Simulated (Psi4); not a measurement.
# CH4O (SMILES CO) at HF/def2-TZVP

What is the vertical ionisation energy of CH4O at HF/def2-TZVP? 

Program for the calculation: Psi4 1.11.

**Measured values to compare with.**

From NIST CCCBDB, for the gas: vertical ionisation energy 10.96 eV; dipole moment 1.7 D.

The runs below are set against these values where they give the same quantity.

## 1. The structure to begin with

The species is CH4O (6 atoms), meant as a singlet with charge 0. SMILES: `CO`. The shape is that of a PBE0-D4/def2-TZVP optimisation.

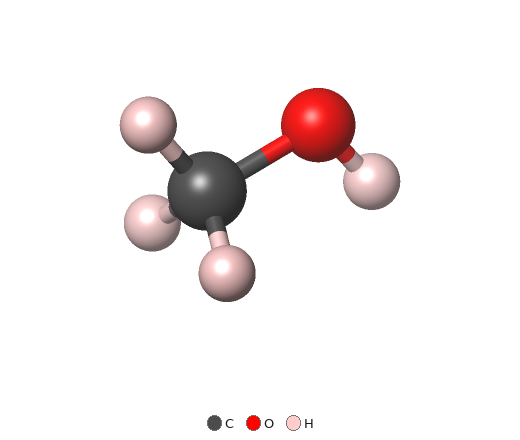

The structure, seen from a chosen angle (carbon dark grey, oxygen red, hydrogen pink).

## 2. Energy and gradient at HF/def2-TZVP

Input file calc.py:

```python
import psi4

psi4.set_memory(1600000000)
psi4.set_num_threads(1)
psi4.set_output_file('run.log', False)

molecule = psi4.geometry("""
0 1
C     -0.16705179    -0.39192920    -0.52099749
O     -0.31180481     0.59809832     1.94660688
H     -1.63404618    -1.83001078    -0.68200216
H      1.66069132    -1.29181678    -0.90555676
H     -0.51532831     1.04766416    -1.97174024
H      0.96772875     1.86799427     2.13368977
units au
symmetry c1
no_reorient
no_com
""")

psi4.set_options({
    'basis': 'def2-TZVP',
    'reference': 'rhf',
    'puream': True,
    'e_convergence': 1e-09,
    'd_convergence': 1e-08,
    'scf_type': 'pk',
})

energy_value, wavefunction = psi4.gradient('hf', molecule=molecule, return_wfn=True)
print('gradient / Eh bohr^-1')
print(energy_value.np.round(6))
print(f'energy = {wavefunction.energy():.10f} Eh')
```

On the command line:

```bash
python calc.py
```

run.log:

```text
[...]
  Running in c1 symmetry.
[...]
  Nuclear repulsion =   40.458002640286594
[...]
  Multiplicity = 1
[...]
  Nalpha       = 9
  Nbeta        = 9
[...]
    Number of basis functions: 86
[...]
   @RHF iter   1:  -115.01380717089685   -5.82943e-01   4.72172e-03 ADIIS/DIIS
[...]
   @RHF iter  11:  -115.09238475678042   -1.66267e-12   2.86958e-09 DIIS
[...]
    Orbital Energies [Eh]
    ---------------------
    Doubly Occupied:
       1A    -20.554388     2A    -11.269673     3A     -1.359477
       4A     -0.923529     5A     -0.692342     6A     -0.620024
       7A     -0.595085     8A     -0.501096     9A     -0.449529
[...]
  @RHF Final Energy:  -115.09238475678042
   => Energetics <=
    Nuclear Repulsion Energy =             40.4580026402865940
    One-Electron Energy =                -237.1704891915556743
    Two-Electron Energy =                  81.6201017944886615
    Total Energy =                       -115.0923847567804188
[...]
 Multipole Moments:
 ------------------------------------------------------------------------------------
     Multipole            Electronic (a.u.)      Nuclear  (a.u.)        Total (a.u.)
 ------------------------------------------------------------------------------------
 L = 1.  Multiply by 2.5417464519 to convert [e a0] to [Debye]
 Dipole X            :          3.4889099           -3.0177036            0.4712063
 Dipole Y            :         -2.0148082            2.2270422            0.2122341
 Dipole Z            :        -11.5127380           11.0212607           -0.4914773
 Magnitude           :                                                    0.7131820
[...]
  -Total Gradient:
     Atom            X                  Y                   Z
    ------   -----------------  -----------------  -----------------
       1        0.002967171864     0.003126168159     0.000807922665
       2       -0.017166346009    -0.011954223312     0.008613835205
       3       -0.004704245398    -0.004612413914    -0.000489645444
       4        0.005817552500    -0.003897754452    -0.002723115610
       5       -0.001424840027     0.003891347096    -0.006271173414
       6        0.014510707070     0.013446876423     0.000062176598
[...]
```

On the terminal:

```text
gradient / Eh bohr^-1
[[ 2.9670e-03  3.1260e-03  8.0800e-04]
 [-1.7166e-02 -1.1954e-02  8.6140e-03]
 [-4.7040e-03 -4.6120e-03 -4.9000e-04]
 [ 5.8180e-03 -3.8980e-03 -2.7230e-03]
 [-1.4250e-03  3.8910e-03 -6.2710e-03]
 [ 1.4511e-02  1.3447e-02  6.2000e-05]]
energy = -115.0923847568 Eh
```

Wall time 2.8 s (1 thread of AMD EPYC 9B45 (Zen 5), shared host); peak memory 0.29 GiB.

## 3. The doublet cation: a single-point energy at UHF/def2-TZVP

Input file ch4o.in:

```
memory 1600 mb

molecule geom {
  1 2
  C     -0.16705179    -0.39192920    -0.52099749
  O     -0.31180481     0.59809832     1.94660688
  H     -1.63404618    -1.83001078    -0.68200216
  H      1.66069132    -1.29181678    -0.90555676
  H     -0.51532831     1.04766416    -1.97174024
  H      0.96772875     1.86799427     2.13368977
  units bohr
  symmetry c1
}

set reference uhf
set puream true
set e_convergence 1e-09
set d_convergence 1e-08
set scf_type pk
set maxiter 100

e = energy("scf/def2-TZVP")
```

On the command line:

```bash
psi4 ch4o.in ch4o.out -n 1
```

ch4o.out:

```text
[...]
  Running in c1 symmetry.
[...]
  Nuclear repulsion =   40.458002640286594
[...]
  Multiplicity = 2
[...]
  Nalpha       = 9
  Nbeta        = 8
[...]
    Number of basis functions: 86
[...]
   @UHF iter   1:  -114.64608454575637   -2.15221e-01   3.26823e-03 ADIIS/DIIS
[...]
   @UHF iter  15:  -114.73612205870660   -6.70752e-12   5.46629e-09 DIIS
[...]
   @S^2 Observed:                7.618852338E-01
[...]
    Orbital Energies [Eh]
    ---------------------
    Alpha Occupied:
       1A    -21.058921     2A    -11.557087     3A     -1.845167
       4A     -1.262857     5A     -1.096467     6A     -1.089718
       7A     -0.989795     8A     -0.830550     9A     -0.820083
    Alpha Virtual:
      10A     -0.111873    11A     -0.031941    12A      0.007864
      13A      0.020874    14A      0.028050    15A      0.100390
      16A      0.101028    17A      0.201450    18A      0.260480
      19A      0.275713    20A      0.314495    21A      0.315301
      22A      0.388715    23A      0.399990    24A      0.446824
      25A      0.455096    26A      0.586501    27A      0.628723
[...]
  @UHF Final Energy:  -114.73612205870660
   => Energetics <=
    Nuclear Repulsion Energy =             40.4580026402865940
    One-Electron Energy =                -230.6395363460232488
    Two-Electron Energy =                  75.4454116470300562
    Total Energy =                       -114.7361220587065986
  UHF NO Occupations:
  HONO-2 :    7  A 1.9979029
  HONO-1 :    8  A 1.9977819
[...]
 Multipole Moments:
 ------------------------------------------------------------------------------------
     Multipole            Electronic (a.u.)      Nuclear  (a.u.)        Total (a.u.)
 ------------------------------------------------------------------------------------
 L = 1.  Multiply by 2.5417464519 to convert [e a0] to [Debye]
 Dipole X            :         -0.0599771            0.6406786            0.5807015
 Dipole Y            :          0.8247608           -0.3895885            0.4351723
 Dipole Z            :          1.9311627           -2.1569239           -0.2257612
 Magnitude           :                                                    0.7599719
[...]
```

It took 1.7 s on 1 thread of AMD EPYC 9B45 (Zen 5), shared host; peak memory 0.29 GiB.

## 4. Summary of results

At HF/def2-TZVP:

| quantity | value |
| --- | --- |
| singlet CH4O: total energy | -115.09238 Eh |
| singlet CH4O: dipole moment | 1.81 D |
| singlet CH4O: HOMO energy | -12.23 eV |
| singlet CH4O: LUMO energy | 3.74 eV |
| singlet CH4O: HOMO–LUMO gap | 15.97 eV |
| singlet CH4O: largest force on an atom | 1.163 eV/Å |
| doublet cation: total energy | -114.73612 Eh |
| doublet cation: HOMO energy (highest over α and β) | -22.05 eV |
| doublet cation: LUMO energy (lowest over α and β) | -7.28 eV |
| doublet cation: ⟨S²⟩ | 0.762 |
| vertical ionisation energy (to the doublet cation) | 9.694 eV |

**Reading.** Removing an electron at fixed nuclei costs 9.69 eV (224 kcal/mol). The largest force (singlet CH4O) is 1.16 eV/Å: the shape isn't a stationary point for this species at this level. −ε(HOMO) before ionisation, 12.23 eV, is 2.54 eV above this ionisation energy. The measured vertical value is 10.96 eV (NIST CCCBDB): this level is 1.27 eV (12 %) too low. At HF/def2-TZVP: The measured dipole moment is 1.70 D (NIST CCCBDB); the computed value is 0.11 D (7 %) too high.
